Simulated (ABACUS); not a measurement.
Run report: Ir, band-structure run

System: Ir (1 atom in the cell).
Method: Kohn-Sham DFT of a periodic cell, TM, SG15 ONCV 1.2 PBE, no spin polarisation (ABACUS 3.10.1).

The structure derives from an entry of the Crystallography Open Database. It belongs to a series of runs on one base structure; here: bands on the converged density.

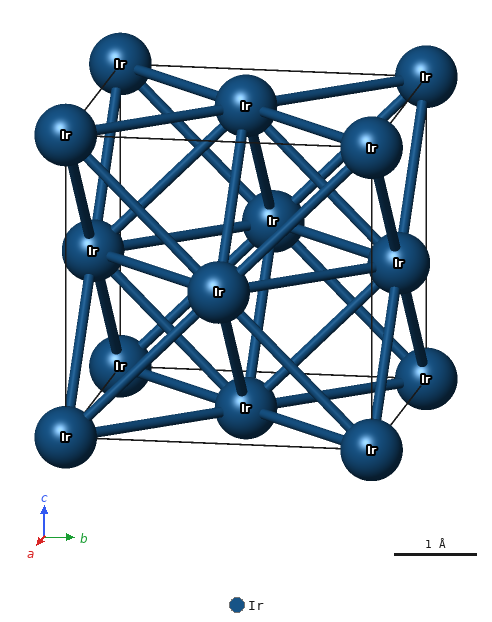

**Figure 1.** The structure (ball-and-stick view of the cell 4 times as large as that of the calculation, set on its symmetry axes, seen slightly off an axis). Near neighbours in the crystal (not all of them lie inside the picture): Ir has 12 Ir at 2.71 Å.

Input file:
```
INPUT_PARAMETERS
suffix              Ir
calculation         nscf
basis_type          pw
pseudo_dir          ./
symmetry            -1
dft_functional      MGGA_X_TM+MGGA_C_TM
ecutwfc             79.0
pseudo_rcut         10
nspin               1
nbands              19
ks_solver           dav
smearing_method     fd
smearing_sigma      0.00367493
scf_thr             1e-08
scf_nmax            100
mixing_type         broyden
mixing_beta         0.7
mixing_tau          1
init_chg            file
pw_diag_thr         1e-07
out_band            1
kpar                4
```

File STRU:
```
ATOMIC_SPECIES
Ir 192.2170 Ir_ONCV_PBE-1.2.upf

LATTICE_CONSTANT
1.8897261246

LATTICE_VECTORS
0.0000000000 1.9156000000 1.9156000000
1.9156000000 0.0000000000 1.9156000000
1.9156000000 1.9156000000 0.0000000000

ATOMIC_POSITIONS
Direct

Ir
0.0
1
0.0000000000 0.0000000000 0.0000000000 1 1 1
```

File KPT:
```
K_POINTS
12
Line
0.00000000 0.00000000 0.00000000 10 // G
0.50000000 0.00000000 0.50000000 10 // X
0.50000000 0.25000000 0.75000000 10 // W
0.37500000 0.37500000 0.75000000 10 // K
0.00000000 0.00000000 0.00000000 10 // G
0.50000000 0.50000000 0.50000000 10 // L
0.62500000 0.25000000 0.62500000 10 // U
0.50000000 0.25000000 0.75000000 10 // W
0.50000000 0.50000000 0.50000000 10 // L
0.37500000 0.37500000 0.75000000 1 // K
0.62500000 0.25000000 0.62500000 10 // U
0.50000000 0.00000000 0.50000000 1 // X
```

Run on 4 threads of AMD EPYC (Zen 5), 16 GiB of memory available, shared host.

Run as:
```bash
OMP_NUM_THREADS=1 mpirun -np 4 abacus > log
```

The program's output:
```
ABACUS v3.10.1

               Atomic-orbital Based Ab-initio Computation at UStc

 ------------------------------------------------------------------------------------

 READING GENERAL INFORMATION
                           global_out_dir = OUT.Ir/
                           global_in_card = INPUT
                               pseudo_dir = ./
                              orbital_dir =
                                    DSIZE = 4
                                    GSIZE = 1

 READING UNITCELL INFORMATION
                                    ntype = 1
                  lattice constant (Bohr) = 1.88973
              lattice constant (Angstrom) = 1

 READING ATOM TYPE 1
                               atom label = Ir
                      L=0, number of zeta = 1
                      L=1, number of zeta = 1
                      L=2, number of zeta = 1
             number of atom for this type = 1

                        TOTAL ATOM NUMBER = 1
DIRECT COORDINATES
    atom                   x                   y                   z     mag                  vx                  vy                  vz
taud_Ir1            0.0000000000        0.0000000000        0.0000000000  0.0000        0.0000000000        0.0000000000        0.0000000000

                          Volume (Bohr^3) = 94.8727
                             Volume (A^3) = 14.0587

 Lattice vectors: (Cartesian coordinate: in unit of a_0)
                   +0             +1.9156             +1.9156
              +1.9156                  +0             +1.9156
              +1.9156             +1.9156                  +0
 Reciprocal vectors: (Cartesian coordinate: in unit of 2 pi/a_0)
            -0.261015           +0.261015           +0.261015
            +0.261015           -0.261015           +0.261015
            +0.261015           +0.261015           -0.261015
 The esolver type has been set to : ksdft_pw

                PAO radial cut off (Bohr) = 10

 Read in pseudopotential file is Ir_ONCV_PBE-1.2.upf
                     pseudopotential type = NC
          exchange-correlation functional = PBE
                 nonlocal core correction = 0
                        valence electrons = 17
                                     lmax = 3
                           number of zeta = 0
                     number of projectors = 8
                           L of projector = 0
                           L of projector = 0
                           L of projector = 1
                           L of projector = 1
                           L of projector = 2
                           L of projector = 2
                           L of projector = 3
                           L of projector = 3
 XC functional updated to : MGGA_X_TM+MGGA_C_TM
          exchange-correlation functional = MGGA_X_TM+MGGA_C_TM
     initial pseudo atomic orbital number = 0

 SETUP THE ELECTRONS NUMBER
            electron number of element Ir = 17
      total electron number of element Ir = 17
            AUTOSET number of electrons:  = 17
                           occupied bands = 9
                                   NBANDS = 19
                                   NLOCAL = 9

%%%%%%%%%%%%%%%%%%%%%%%%%%%%%%%%%%%%%%%%%%%%%%%%%%%%%%%%%%%%%%%%%%%%%%%%%%%%%%%%%%%%%%%%%%%%%%%%%%%%%%%%%%
 Warning: the number of valence electrons in pseudopotential > 9 for Ir: [Xe] 4f14 5d7 6s2
 Pseudopotentials with additional electrons can yield (more) accurate outcomes, but may be less efficient.
 If you're confident that your chosen pseudopotential is appropriate, you can safely ignore this warning.
%%%%%%%%%%%%%%%%%%%%%%%%%%%%%%%%%%%%%%%%%%%%%%%%%%%%%%%%%%%%%%%%%%%%%%%%%%%%%%%%%%%%%%%%%%%%%%%%%%%%%%%%%%

 SETUP THE PLANE WAVE BASIS
 energy cutoff for charge/potential (unit:Ry) = 316
            fft grid for charge/potential = [ 30, 30, 30 ]
                        fft grid division = [ 1, 1, 1 ]
        big fft grid for charge/potential = [ 30, 30, 30 ]
                                     nbxx = 27000
                                     nrxx = 27000

 SETUP PLANE WAVES FOR CHARGE/POTENTIAL
                    number of plane waves = 9089
                         number of sticks = 583

 PARALLEL PW FOR CHARGE/POTENTIAL
     PROC   COLUMNS(POT)             PW
        1            583           9089
 --------------- sum -------------------
        1            583           9089
                            number of |g| = 142
                                  max |g| = 28.5459
                                  min |g| = 0

----------- Double Check Mixing Parameters Begin ------------
mixing_type: broyden
mixing_beta: 0.7
mixing_gg0: 1
mixing_gg0_min: 0.1
mixing_ndim: 8
----------- Double Check Mixing Parameters End ------------

 SETUP K-POINTS
                                    nspin = 1
                                   nkstot = 102
K-POINTS DIRECT COORDINATES
 KPOINTS    DIRECT_X    DIRECT_Y    DIRECT_Z  WEIGHT
       1  0.00000000  0.00000000  0.00000000  1.0000
       2  0.05000000  0.00000000  0.05000000  1.0000
       3  0.10000000  0.00000000  0.10000000  1.0000
       4  0.15000000  0.00000000  0.15000000  1.0000
       5  0.20000000  0.00000000  0.20000000  1.0000
       6  0.25000000  0.00000000  0.25000000  1.0000
       7  0.30000000  0.00000000  0.30000000  1.0000
       8  0.35000000  0.00000000  0.35000000  1.0000
       9  0.40000000  0.00000000  0.40000000  1.0000
      10  0.45000000  0.00000000  0.45000000  1.0000
      11  0.50000000  0.00000000  0.50000000  1.0000
      12  0.50000000  0.02500000  0.52500000  1.0000
      13  0.50000000  0.05000000  0.55000000  1.0000
      14  0.50000000  0.07500000  0.57500000  1.0000
      15  0.50000000  0.10000000  0.60000000  1.0000
      16  0.50000000  0.12500000  0.62500000  1.0000
      17  0.50000000  0.15000000  0.65000000  1.0000
      18  0.50000000  0.17500000  0.67500000  1.0000
      19  0.50000000  0.20000000  0.70000000  1.0000
      20  0.50000000  0.22500000  0.72500000  1.0000
      21  0.50000000  0.25000000  0.75000000  1.0000
      22  0.48750000  0.26250000  0.75000000  1.0000
      23  0.47500000  0.27500000  0.75000000  1.0000
      24  0.46250000  0.28750000  0.75000000  1.0000
      25  0.45000000  0.30000000  0.75000000  1.0000
      26  0.43750000  0.31250000  0.75000000  1.0000
      27  0.42500000  0.32500000  0.75000000  1.0000
      28  0.41250000  0.33750000  0.75000000  1.0000
      29  0.40000000  0.35000000  0.75000000  1.0000
      30  0.38750000  0.36250000  0.75000000  1.0000
[... 72 further k points ...]

           k-point number in this process = 26
       minimum distributed K point number = 25

[... K-POINTS CARTESIAN COORDINATES: 26 rows ...]

[... K-POINTS DIRECT COORDINATES: 26 rows ...]

 SETUP PLANE WAVES FOR WAVE FUNCTIONS
     energy cutoff for wavefunc (unit:Ry) = 79
              fft grid for wave functions = [ 30, 30, 30 ]
                    number of plane waves = 1471
                         number of sticks = 169

 PARALLEL PW FOR WAVE FUNCTIONS
     PROC   COLUMNS(POT)             PW
        1            169           1471
 --------------- sum -------------------
        1            169           1471

 SETUP NONLOCAL PSEUDOPOTENTIALS IN PLANE WAVE BASIS
 Ir non-local projectors:
 projector 1 L=0
 projector 2 L=0
 projector 3 L=1
 projector 4 L=1
 projector 5 L=2
 projector 6 L=2
 projector 7 L=3
 projector 8 L=3
      TOTAL NUMBER OF NONLOCAL PROJECTORS = 32

 Init Non-Local PseudoPotential table :
 Init Non-Local-Pseudopotential done.

                                     npwx = 1139

 -------------------------------------------
 NONSELF-CONSISTENT
 -------------------------------------------
                                 init_chg = file
 try to read charge from file
 Read in the charge density: OUT.Ir//Ir-CHARGE-DENSITY.restart
 try to read kinetic energy density from file
 Read in the kinetic energy density: OUT.Ir//Ir-TAU-DENSITY.restart

 PW ALGORITHM --------------- ION=   1  ELEC=   1--------------------------------
 k(1/102) Iter steps (avg)=14 threshold=1e-07
 k(2/102) Iter steps (avg)=15 threshold=1e-07
 k(3/102) Iter steps (avg)=13 threshold=1e-07
 k(4/102) Iter steps (avg)=17 threshold=1e-07
 k(5/102) Iter steps (avg)=21 threshold=1e-07
 k(6/102) Iter steps (avg)=15 threshold=1e-07
 k(7/102) Iter steps (avg)=15 threshold=1e-07
 k(8/102) Iter steps (avg)=20 threshold=1e-07
 k(9/102) Iter steps (avg)=19 threshold=1e-07
 k(10/102) Iter steps (avg)=18 threshold=1e-07
 k(11/102) Iter steps (avg)=18 threshold=1e-07
 k(12/102) Iter steps (avg)=19 threshold=1e-07
 k(13/102) Iter steps (avg)=21 threshold=1e-07
 k(14/102) Iter steps (avg)=23 threshold=1e-07
 k(15/102) Iter steps (avg)=22 threshold=1e-07
 k(16/102) Iter steps (avg)=22 threshold=1e-07
 k(17/102) Iter steps (avg)=23 threshold=1e-07
 k(18/102) Iter steps (avg)=22 threshold=1e-07
 k(19/102) Iter steps (avg)=21 threshold=1e-07
 k(20/102) Iter steps (avg)=20 threshold=1e-07
 k(21/102) Iter steps (avg)=20 threshold=1e-07
 k(22/102) Iter steps (avg)=19 threshold=1e-07
 k(23/102) Iter steps (avg)=19 threshold=1e-07
 k(24/102) Iter steps (avg)=20 threshold=1e-07
 k(25/102) Iter steps (avg)=20 threshold=1e-07
 k(26/102) Iter steps (avg)=19 threshold=1e-07
[... levels at 26 k points of this process ...]

 Density error is 0.00000000000
                          Error Threshold = 1.00000000000e-07
----------------------------------------------------------
     Energy           Rydberg                 eV
----------------------------------------------------------
 E_KohnSham     -212.1798120106      -2886.8544439137
 E_KS(sigma->0) -212.1791265373      -2886.8451175700
 E_Harris       -212.1798120106      -2886.8544439137
 E_band         -5.9902089062        -81.5009733345
 E_one_elec     -38.0566423616       -517.7871828662
 E_Hartree      29.7800883522        405.1788885335
 E_xc           -20.8853106127       -284.1592288328
 E_Ewald        -183.0165764418      -2490.0682680607
 E_entropy(-TS) -0.0013709467        -0.0186526874
 E_descf        0.0000000000         0.0000000000
 E_exx          0.0000000000         0.0000000000
 E_Fermi        1.9592815935         26.6573936588
----------------------------------------------------------

 charge density convergence is achieved
 final etot is -2886.8544439 eV
 EFERMI = 26.657393659 eV

 STATE ENERGY(eV) AND OCCUPATIONS    NSPIN == 1
 1/26 kpoint (Cartesian) = 0.0000 0.0000 0.0000 (1139 pws)
       1       -67.2678      0.0196078
       2       -23.6810      0.0196078
       3       -23.6810      0.0196078
       4       -23.6810      0.0196078
       5        14.8227      0.0196078
       6        22.0901      0.0196078
       7        22.0901      0.0196078
       8        22.0901      0.0196078
       9        24.7488      0.0196078
      10        24.7488      0.0196078
      11        39.2763        0.00000
      12        44.8846        0.00000
      13        44.8846        0.00000
      14        44.8846        0.00000
      15        50.0891        0.00000
      16        59.5784        0.00000
      17        59.5784        0.00000
      18        59.5784        0.00000
      19        63.2262        0.00000

 2/26 kpoint (Cartesian) = 0.0000 0.026101 0.0000 (1119 pws)
       1       -67.2656      0.0196078
       2       -23.7005      0.0196078
       3       -23.6883      0.0196078
       4       -23.6883      0.0196078
       5        14.9719      0.0196078
       6        21.9709      0.0196078
       7        22.1743      0.0196078
       8        22.1743      0.0196078
       9        24.6131      0.0196078
      10        24.7931      0.0196078
      11        39.5420        0.00000
      12        44.4636        0.00000
      13        44.9666        0.00000
      14        44.9666        0.00000
      15        51.0182        0.00000
      16        58.1333        0.00000
      17        58.1333        0.00000
      18        59.6310        0.00000
      19        61.7439        0.00000

 3/26 kpoint (Cartesian) = 0.0000 0.052203 0.0000 (1139 pws)
       1       -67.2594      0.0196078
       2       -23.7568      0.0196078
       3       -23.7093      0.0196078
       4       -23.7093      0.0196078
       5        15.4085      0.0196078
       6        21.6403      0.0196078
       7        22.4255      0.0196078
       8        22.4255      0.0196078
       9        24.2346      0.0196078
      10        24.9231      0.0196078
      11        40.3075        0.00000
      12        43.7584        0.00000
      13        45.1627        0.00000
      14        45.1627        0.00000
      15        53.2154        0.00000
      16        55.8182        0.00000
      17        55.8182        0.00000
      18        58.8012        0.00000
      19        59.7884        0.00000

 4/26 kpoint (Cartesian) = 0.0000 0.078304 0.0000 (1138 pws)
       1       -67.2496      0.0196078
       2       -23.8432      0.0196078
       3       -23.7421      0.0196078
       4       -23.7421      0.0196078
       5        16.0947      0.0196078
       6        21.1642      0.0196078
       7        22.8390      0.0196078
       8        22.8390      0.0196078
       9        23.7001      0.0196078
      10        25.1305      0.0196078
      11        41.4917        0.00000
      12        43.2816        0.00000
      13        45.2807        0.00000
      14        45.2807        0.00000
      15        53.7860        0.00000
      16        53.7860        0.00000
      17        55.4430        0.00000
      18        56.1505        0.00000
      19        60.0503        0.00000

 5/26 kpoint (Cartesian) = 0.0000 0.10441 0.0000 (1130 pws)
       1       -67.2373      0.0196078
       2       -23.9501      0.0196078
       3       -23.7831      0.0196078
       4       -23.7831      0.0196078
       5        16.9456      0.0196078
       6        20.6184      0.0196078
       7        23.1607      0.0196078
       8        23.4055      0.0196078
       9        23.4055      0.0196078
      10        25.4008      0.0196078
      11        42.9893        0.00000
      12        43.1363        0.00000
      13        44.9169        0.00000
      14        44.9169        0.00000
      15        52.1958        0.00000
      16        52.6225        0.00000
      17        52.6225        0.00000
      18        59.3405        0.00000
      19        60.4178        0.00000

 6/26 kpoint (Cartesian) = 0.0000 0.13051 0.0000 (1118 pws)
       1       -67.2237      0.0196078
       2       -24.0661      0.0196078
       3       -23.8285      0.0196078
       4       -23.8285      0.0196078
       5        17.7800      0.0196078
       6        20.0694      0.0196078
       7        22.8616      0.0196078
       8        24.1091      0.0196078
       9        24.1091      0.0196078
      10        25.7133      0.0196078
      11        43.2344        0.00000
      12        43.7701        0.00000
      13        43.7701        0.00000
      14        44.6857        0.00000
      15        49.0609        0.00000
      16        52.7005        0.00000
      17        52.7005        0.00000
      18        59.0976        0.00000
      19        60.8960        0.00000

[... levels at 20 further k points ...]

 --------------------------------------------
 !FINAL_ETOT_IS -2886.854443913653 eV
 --------------------------------------------

 Output bands in file: OUT.Ir/BANDS_1.dat
```

Summary:

- outcome: converged
- space group (tolerance 0.01 Å): Fm-3m (225)
- electrons treated: 17
- Fermi energy of the self-consistent step: 26.043 eV
- wall time: 7.7 s (CPU time 30 s)
- peak memory: 0.36 GiB

Spin–orbit coupling is left out, which matters for Ir.
